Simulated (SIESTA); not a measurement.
**YZn: 7 runs along one coordinate**

System: YZn (Pm-3m, 2 atoms in the cell).
Method: Kohn-Sham DFT of a periodic cell, PBE, PseudoDojo 0.4 standard, converted to PSML, no spin polarisation (SIESTA 5.4.2).

The 7 runs differ only in the geometry, by an even scaling of the cell at fixed fractional positions. The structure derives from an entry of the Crystallography Open Database.

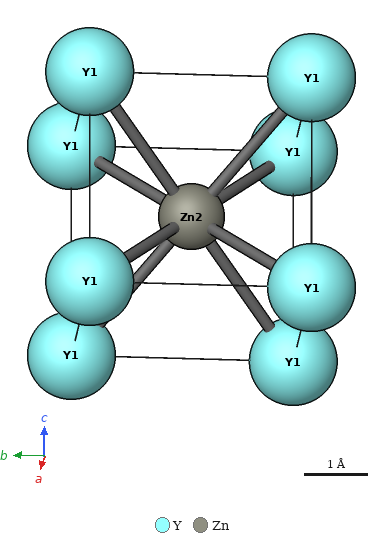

Figure 1. The structure of run 4 (ball-and-stick view of the cell of the calculation, seen at an oblique angle; atoms are numbered from 1 in the order of the input).

### The input of run 4
```
SystemName                      YZn
SystemLabel                     YZn
NumberOfSpecies                 2
NumberOfAtoms                   2
%block ChemicalSpeciesLabel
  1  39 Y
  2  30 Zn
%endblock ChemicalSpeciesLabel

UseStructFile                   true

%block kgrid.MonkhorstPack
    8   0   0  0.0
    0   8   0  0.0
    0   0   8  0.0
%endblock kgrid.MonkhorstPack
XC.Functional                   GGA
XC.Authors                      PBE
PAO.BasisSize                   DZP
PAO.EnergyShift                 0.002 Ry
Mesh.Cutoff                     800 Ry
OccupationFunction              FD
ElectronicTemperature           0.05 eV
MaxSCFIterations                120
SCF.MustConverge                false
SCF.Mixer.Method                Pulay
SCF.Mixer.Weight                0.25
SCF.Mixer.History               8
SCF.DM.Tolerance                5.0e-05
SCF.H.Tolerance                 1.0e-03 eV
WriteForces                     true
Charge.Mulliken                 end
Charge.Hirshfeld                end
Charge.Voronoi                  end
SaveRho                         true
SaveElectrostaticPotential      true
%block PAO.Basis
  Y 5
  n=4 0 1
    3.797
  n=5 0 2
    9.500 0.000
  n=4 1 1
    4.458
  n=5 1 1
    9.500
  n=4 2 2
    8.826 0.000
%endblock PAO.Basis
```

### File YZn.STRUCT_IN of run 4
```
   3.5600000000     0.0000000000     0.0000000000
   0.0000000000     3.5600000000     0.0000000000
   0.0000000000     0.0000000000     3.5600000000
2
1  39    0.0000000000     0.0000000000     0.0000000000
2  30    0.5000000000     0.5000000000     0.5000000000
```

Command:
```bash
siesta YZn.fdf > YZn.out 2>&1
```

Run 2 has the same physical settings and fractional positions; its lattice vectors (Å) are:
```
   3.511886    0.000000    0.000000
   0.000000    3.511886    0.000000
   0.000000    0.000000    3.511886
```

### Results, with one run withheld

```csv
run,volume per atom (Å³),"free energy per atom, from the lowest run given (meV)",pressure (GPa)
1,21.205,7.24,3.17
2,21.657,?,?
3,22.108,0.00,−0.35
4,22.559,2.68,−1.53
5,23.010,8.82,−2.85
6,23.461,18.52,−4.01
7,23.913,30.87,−4.75
```

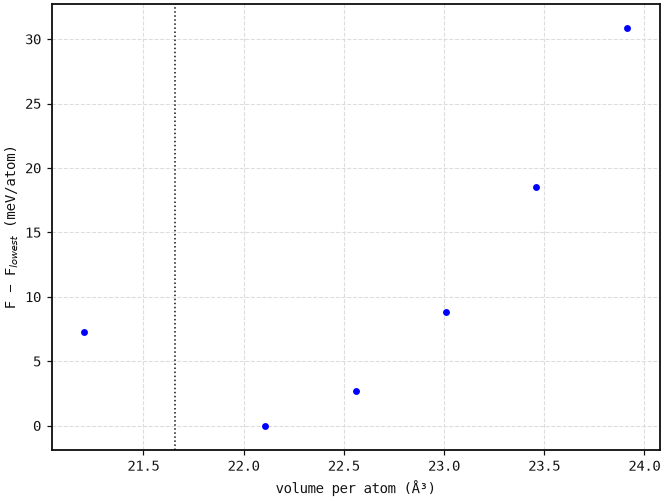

Figure 2. Free energy per atom of the runs given; the dotted line marks run 2.

Estimate the energy of run 2 from the others.

A cubic polynomial in V^(−2/3) (the Birch–Murnaghan form), fitted to the 6 runs given, misses them by at most 0.10 meV per atom. With x = V^(−2/3) − 0.12481 Å⁻², it reads F = 3.98 − 3308.5 x + 6.7408e+05 x² + 7.2607e+05 x³ (meV per atom). At run 2 it gives 1.37 meV per atom, and the run itself gives 1.00. The slope of the fit gives a pressure −dF/dV of 1.26 GPa there, and the run prints 1.22 GPa. The fit has its minimum at 22.029 Å³ per atom, where V d²F/dV² gives 71.1 GPa: the bulk modulus at this level, since symmetry fixes the shape and the positions.

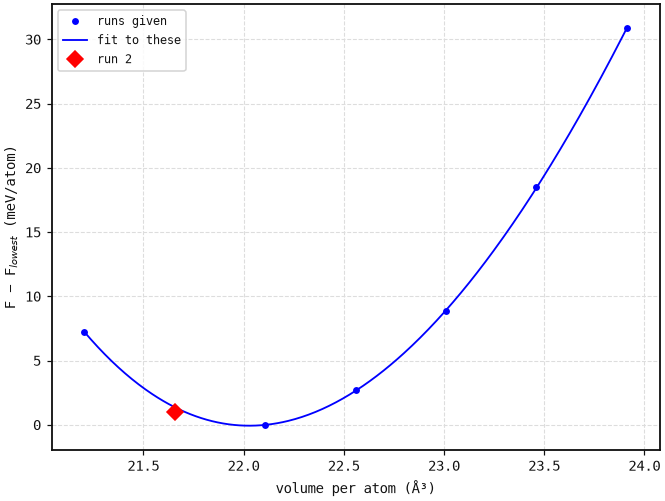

Figure 3. The fit and the withheld run.

### Some lines of the output (run 2)
```
[...]
outcell: Cell volume (Ang**3)        :     43.3133
stepf: Fermi-Dirac step function
siesta: Etot    =     -6761.780043
siesta: FreeEng =     -6761.812614
        iscf     Eharris(eV)        E_KS(eV)     FreeEng(eV)     dDmax    Ef(eV) dHmax(eV)
siesta: E_KS(eV) =            -6798.0181
siesta: E_KS - E_eggbox =     -6798.0181
siesta: Etot    =     -6798.018060
siesta: FreeEng =     -6798.038990
siesta:         Fermi =      -4.285725
siesta: Cell volume =         43.313295 Ang**3
    Orbital volume contribution        =           2.962143 eV
```

Notes: Points of doubt noted for this run: mulliken charges of long orbitals; valence orbitals made in semicore potential. With a small basis of atomic orbitals these values can differ much from converged plane-wave results.

Cost: 7 timed runs behind this (PBE single point; inputs of 2 atoms) took 79 s to 1.8 min of wall time each (median 95 s), on one thread of Intel Xeon at 2.7 GHz. Launch command of the longest: `siesta < YZn.fdf > YZn.out 2>&1`. The hosts were shared, so the times are rough.
